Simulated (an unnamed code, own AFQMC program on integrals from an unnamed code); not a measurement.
# C4H11BS (singlet): AFQMC on the coupled-cluster ladder, def2-SVP, part 2 of 2

unnamed code, Gaussian basis, and an in-house AFQMC program on its integrals; all values are calculated; def2-SVP, frozen cores. Earlier steps stand in the parts before.

**7. PBE0 (unrestricted)**

in.yaml reads:

```yaml
crystal:
  periodic: [false, false, false]
  atoms:
    - {symbol: C, position_ang: [0.902615, -1.868096, -0.164030]}
    - {symbol: C, position_ang: [1.200302, -0.450992, -0.673853]}
    - {symbol: B, position_ang: [-0.127511, 0.383850, -0.886738]}
    - {symbol: S, position_ang: [-0.825698, 0.310812, -2.546826]}
    - {symbol: C, position_ang: [-0.793330, 1.261721, 0.244832]}
    - {symbol: C, position_ang: [-0.627934, 0.791843, 1.688091]}
    - {symbol: H, position_ang: [1.829695, -2.440679, -0.003281]}
    - {symbol: H, position_ang: [0.287735, -2.430425, -0.883928]}
    - {symbol: H, position_ang: [0.356689, -1.855443, 0.792085]}
    - {symbol: H, position_ang: [1.849111, 0.067879, 0.053821]}
    - {symbol: H, position_ang: [1.777476, -0.521527, -1.611264]}
    - {symbol: H, position_ang: [-1.945594, 1.040228, -2.342340]}
    - {symbol: H, position_ang: [-0.290961, 2.245489, 0.127458]}
    - {symbol: H, position_ang: [-1.855443, 1.466703, 0.027230]}
    - {symbol: H, position_ang: [-1.010879, 1.535001, 2.404741]}
    - {symbol: H, position_ang: [-1.173405, -0.146956, 1.872686]}
    - {symbol: H, position_ang: [0.428232, 0.610091, 1.941516]}
basis:
  gaussian: {orbitals: def2-SVP}
magnetization: {spin_polarized: true, initial_magnetization: 0}
hamiltonian: {xc: {name: PBE0}}
output: {orbitals: {seedname: orbitals}}
```

Launch:

```bash
$ dft run in.yaml --threads 1 --pin off --events-out ev --progress --plain --max-ram 5632MiB --backend cpu
```

The program printed:

```text
Functional definition: PBE0
  name "PBE0"
  cite "Adamo & Barone, J. Chem. Phys. 110, 6158 (1999) doi:10.1063/1.478522"
  cite "Perdew, Burke & Ernzerhof, Phys. Rev. Lett. 77, 3865 (1996) doi:10.1103/PhysRevLett.77.3865"
  parent pbe
  parameter a = 0.25
  parameter kappa = 0.804
  parameter beta = 0.06672455060314922
  exchange = (1 - a)*pbe_x(kappa = kappa, mu = beta*pi^2/3) + a*exact_x
  correlation = pbe_c(beta = beta)
1632 factors; their error is unknown
mean field evaluation 1: about -15813.3365 eV, gradient 4.5e1 eV
mean field evaluation 2: about -15807.7732 eV, gradient 5.4e1 eV
mean field evaluation 4: about -15823.5189 eV, gradient 2.1e0 eV
mean field evaluation 8: about -15823.5764 eV, gradient 3.2e-2 eV
mean field evaluation 16: about -15823.5764 eV, gradient 1.8e-5 eV
mean field -15823.57643142 eV, -581.5057082494 hartree, gradient 1.8e-5 eV, S^2 0.000000; 0 other end points of the search recorded, 0 dependent functions left out
reference -15823.57646055 eV, -581.5057093200 hartree; 28, 28 occupied and 115, 115 virtual orbitals, 1632 factors
Total energy: -15823.57646055 eV, -581.5057093200 hartree
```

It took 9.5 s on 1 thread of AMD EPYC 7R13 (Zen 3), shared host; peak memory 0.73 GiB.

From the report: ⟨S²⟩ of the determinant 0.000 (pure singlet: 0.00).

**8. B3LYP (unrestricted)**

Changes to in.yaml since step 7:

```diff
@@ -23,3 +23,2 @@
 magnetization: {spin_polarized: true, initial_magnetization: 0}
-hamiltonian: {xc: {name: PBE0}}
-output: {orbitals: {seedname: orbitals}}
+hamiltonian: {xc: {name: B3LYP}}
```

Same command.

The program printed, shortened:

```text
Functional definition: B3LYP
  name "B3LYP"
  cite "Stephens, Devlin, Chabalowski & Frisch, J. Phys. Chem. 98, 11623 (1994) doi:10.1021/j100096a001"
  cite "Becke, Phys. Rev. A 38, 3098 (1988) doi:10.1103/PhysRevA.38.3098"
  cite "Lee, Yang & Parr, Phys. Rev. B 37, 785 (1988) doi:10.1103/PhysRevB.37.785"
  cite "Vosko, Wilk & Nusair, Can. J. Phys. 58, 1200 (1980) doi:10.1139/p80-159"
[...]
1629 factors; their error is unknown
[...]
mean field -15834.28477443 eV, -581.8992325967 hartree, gradient 7.1e-6 eV, S^2 0.000000; 0 other end points of the search recorded, 0 dependent functions left out
reference -15834.28503524 eV, -581.8992421813 hartree; 28, 28 occupied and 115, 115 virtual orbitals, 1629 factors
Total energy: -15834.28503524 eV, -581.8992421813 hartree
```

Wall time 9 s (1 thread of AMD EPYC 7R13 (Zen 3), shared host); peak memory 4.6 GiB.

From the report: ⟨S²⟩ of the determinant 0.000 (pure singlet: 0.00).

**9. wB97M-V (unrestricted)**

Changes to in.yaml since step 8:

```diff
@@ -23,2 +23,3 @@
 magnetization: {spin_polarized: true, initial_magnetization: 0}
-hamiltonian: {xc: {name: B3LYP}}
+hamiltonian: {xc: {name: wB97M-V}}
+output: {orbitals: {seedname: orbitals}}
```

Same command.

The program printed, shortened:

```text
Functional definition: wB97M-V
  name "wB97M-V"
  cite "Mardirossian & Head-Gordon, J. Chem. Phys. 144, 214110 (2016) doi:10.1063/1.4952647"
  cite "Becke, J. Chem. Phys. 107, 8554 (1997) doi:10.1063/1.475007"
  cite "Vydrov & Van Voorhis, J. Chem. Phys. 133, 244103 (2010) doi:10.1063/1.3521275"
  # Of w^i u^j: cxij and so on, Table III.
[...]
  gx(w, u) = 1 - cx + cx01*u + cx10*w
  gss(w, u) = css00 + css04*u^4 + css10*w + css20*w^2 + css43*w^4*u^3
  gos(w, u) = cos00 + cos10*w + (cos20 + cos21*u)*w^2 + (cos60 + cos61*u)*w^6
[...]
      + integral(e_c_pw_mod_opposite_spin*gos(b97_w_opposite, b97_u_opposite)) + vv10(b, c)
1629 factors; their error is unknown
437 factors; integrals over basis functions are off by at most 1.0e-5 eV
[...]
mean field -15829.74433181 eV, -581.7323744080 hartree, gradient 5.2e-5 eV, S^2 0.000000; 0 other end points of the search recorded, 0 dependent functions left out
reference -15829.74437921 eV, -581.7323761497 hartree; 28, 28 occupied and 115, 115 virtual orbitals, 1629 factors
Total energy: -15829.74437921 eV, -581.7323761497 hartree
```

Wall time 27 s (1 thread of AMD EPYC 7R13 (Zen 3), shared host); peak memory 4.6 GiB.

From the report: ⟨S²⟩ of the determinant 0.000 (pure singlet: 0.00).

**10. B2PLYP (unrestricted)**

Changes to in.yaml since step 9:

```diff
@@ -23,3 +23,3 @@
 magnetization: {spin_polarized: true, initial_magnetization: 0}
-hamiltonian: {xc: {name: wB97M-V}}
-output: {orbitals: {seedname: orbitals}}
+hamiltonian: {xc: {name: B2PLYP}}
+correlation: {electrons: outside_noble_gas}
```

Same command.

The program printed, shortened:

```text
Functional definition: B2PLYP
  name "B2PLYP"
  cite "Grimme, J. Chem. Phys. 124, 034108 (2006) doi:10.1063/1.2148954"
  cite "Becke, Phys. Rev. A 38, 3098 (1988) doi:10.1103/PhysRevA.38.3098"
  cite "Lee, Yang & Parr, Phys. Rev. B 37, 785 (1988) doi:10.1103/PhysRevB.37.785"
[...]
1465 factors; integrals over basis functions are off by at most 1.2e-3 eV
[...]
mean field -15816.31239459 eV, -581.2387598197 hartree, gradient 7.7e-6 eV, S^2 0.000000; 0 other end points of the search recorded, 0 dependent functions left out
10 core orbitals not correlated: weight in the atoms' cores, before any rotation towards them, 1.000 or more for the frozen orbitals, at most 0.000 for the correlated occupied ones
reference -15816.31256466 eV, -581.2387660695 hartree; 18, 18 occupied and 115, 115 virtual orbitals, 1465 factors
second order -26.53600261 eV of doubles, -0.00000000 eV of singles
Total energy: -15823.47728536 eV, -581.5020646990 hartree
```

Run time: 11 s. Hardware: 1 thread of AMD EPYC 7R13 (Zen 3), shared host; peak memory 4.6 GiB.

From the report: ⟨S²⟩ of the determinant 0.000 (pure singlet: 0.00).

**11. Phaseless AFQMC, CISD trial on RHF**

It reads the integrals that the CCSD(T) run on this determinant wrote.

Launch:

```bash
$ afqmc ham --method phaseless --trial cisd --walkers 900 --populations 20 --least-time 60 --time-step 0.005 --steps-per-block 50 --equilibration-blocks 28 --max-blocks 4000 --target-error 0.00036 --factor-cut 1e-05 --seed 1629 --release-times 0.21,0.42,0.63,0.9 --release-step 0.03 --release-every 5 --taylor-order 6
```

The program printed:

```text
orbitals 133  electrons 18 18  factors 1162 of 1465
reference energy -579.88094671 Eh
CCSD correlation -0.87975637 Eh in 10 cycles, weight of the determinant in the CISD state 0.7325
energy of the start -580.760704 Eh
 block  time / (1/Eh)  mean weight  energy / Eh
     1     0.250  1.0009  -580.710272
     2     0.500  0.9986  -580.731479
     3     0.750  0.9993  -580.749614
     4     1.000  0.9997  -580.760552
     5     1.250  1.0002  -580.771426
     6     1.500  1.0004  -580.776591
     7     1.750  1.0022  -580.780748
     8     2.000  0.9994  -580.787349
     9     2.250  1.0002  -580.787335
    10     2.500  1.0010  -580.782752
    11     2.750  0.9999  -580.788265
    16     4.000  0.9989  -580.796290
    21     5.250  1.0007  -580.790981
    26     6.500  0.9991  -580.786677
    31     7.750  1.0023  -580.791898
    36     9.000  1.0009  -580.793311
    41    10.250  0.9999  -580.791870
    46    11.500  1.0004  -580.791197
    51    12.750  1.0003  -580.789281
    56    14.000  0.9987  -580.794735
    61    15.250  0.9999  -580.788270
    66    16.500  1.0004  -580.786096
    71    17.750  0.9998  -580.793808
    76    19.000  1.0008  -580.794145
    81    20.250  0.9990  -580.791382
    86    21.500  0.9994  -580.793708
    91    22.750  1.0002  -580.789180
    96    24.000  0.9994  -580.787239
   101    25.250  0.9972  -580.793258
   106    26.500  1.0004  -580.788246
   111    27.750  0.9993  -580.789948
   116    29.000  1.0008  -580.791531
   121    30.250  1.0004  -580.791728
   126    31.500  1.0007  -580.786889
   131    32.750  0.9987  -580.793349
   136    34.000  1.0006  -580.789044
   141    35.250  1.0007  -580.789795
   146    36.500  1.0008  -580.795822
   151    37.750  1.0004  -580.795421
   156    39.000  0.9992  -580.793074
   161    40.250  1.0013  -580.789672
   166    41.500  0.9992  -580.785187
   171    42.750  0.9992  -580.783968
   176    44.000  0.9997  -580.798069
   181    45.250  0.9998  -580.784686
   186    46.500  0.9994  -580.784141
   191    47.750  1.0005  -580.788869
   196    49.000  0.9994  -580.794205
   201    50.250  0.9987  -580.793978
   206    51.500  1.0011  -580.790555
   211    52.750  1.0007  -580.791876
error from the spread of 20 populations
released: time / (1/Eh)  energy / Eh  error  mean overlap
  0.21  -580.790511  0.000688  0.9972
  0.42  -580.791198  0.000823  0.9918
  0.63  -580.792113  0.001031  0.9776
  0.90  -580.791187  0.001277  0.9857
energy -580.790889 +/- 0.000655 Eh
```

Energy -15804.1252 ± 0.0178 eV. Caveats: constraint bias not in the error; error above the target.

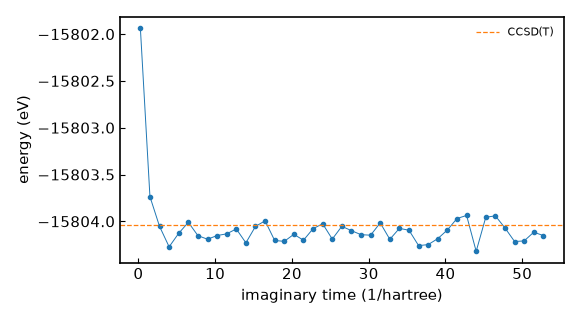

Block energies along the walk.

**12. UHF**

Changes to in.yaml since step 10:

```diff
@@ -23,3 +23,3 @@
 magnetization: {spin_polarized: true, initial_magnetization: 0}
-hamiltonian: {xc: {name: B2PLYP}}
-correlation: {electrons: outside_noble_gas}
+hamiltonian: {xc: hf}
+output: {orbitals: {seedname: orbitals}}
```

Launch:

```bash
$ dft run in.yaml --threads 1 --pin off --events-out ev --progress --plain --max-ram 16896MiB --backend cuda --devices 0, --max-vram 18GiB
```

The program printed:

```text
Functional definition: HF
  name "HF"
  cite "Fock, Z. Phys. 61, 126 (1930) doi:10.1007/BF01340294"
  parent pbe
  exchange = exact_x
  correlation = 0
1465 factors; integrals over basis functions are off by at most 1.2e-3 eV
mean field evaluation 1: about -15775.4095 eV, gradient 2.5e1 eV
mean field evaluation 2: about -15775.5344 eV, gradient 2.5e1 eV
mean field evaluation 4: about -15779.3057 eV, gradient 2.8e0 eV
mean field evaluation 8: about -15779.3642 eV, gradient 1.3e-1 eV
mean field -15779.36441760 eV, -579.8809467094 hartree, gradient 3.0e-5 eV, S^2 0.000000; 0 other end points of the search recorded, 0 dependent functions left out
reference -15779.36441760 eV, -579.8809467094 hartree; 28, 28 occupied and 115, 115 virtual orbitals, 1465 factors
Total energy: -15779.36441760 eV, -579.8809467094 hartree
```

Run time: 1.3 s. Hardware: 1 × NVIDIA H100 80GB HBM3 with 1 thread of AMD EPYC 7R13 (Zen 3), shared host; peak host memory 4.6 GiB.

From the report: ⟨S²⟩ of the determinant 0.000 (pure singlet: 0.00).

**13. All levels side by side**

On the RHF determinant, counted from CCSD(T) (a yardstick, not exact):

```tsv
level	energy (eV)	from CCSD(T) (kJ/mol)	statistical error (kJ/mol)
HF	-15779.3644	+2380.9	
MP2	-15801.0681	+286.8	
CCSD	-15803.3038	+71.1	
CCSD(T)	-15804.0404	0.0	
Phaseless AFQMC, CISD trial, step 0.005, 900 walkers	-15804.1252	-8.2	1.7
```

The functionals' totals stand on their own zeros and serve differences with other points: PBE -15821.360 eV; r2SCAN -15829.587 eV; PBE0 -15823.576 eV; B3LYP -15834.285 eV; wB97M-V -15829.744 eV; B2PLYP -15823.477 eV.

**14. Outcome**

This closing draws on all 2 parts.

| quantity | value |
| --- | --- |
| Phaseless AFQMC, CISD trial on RHF from CCSD(T) | -8.2 ± 1.7 kJ/mol |

In words: On RHF the phaseless walk with the CISD trial lies -8.2 kJ/mol from CCSD(T), 5 times its error bar. Error bars are statistical and leave out the constraint, the time step and what remains of the start.
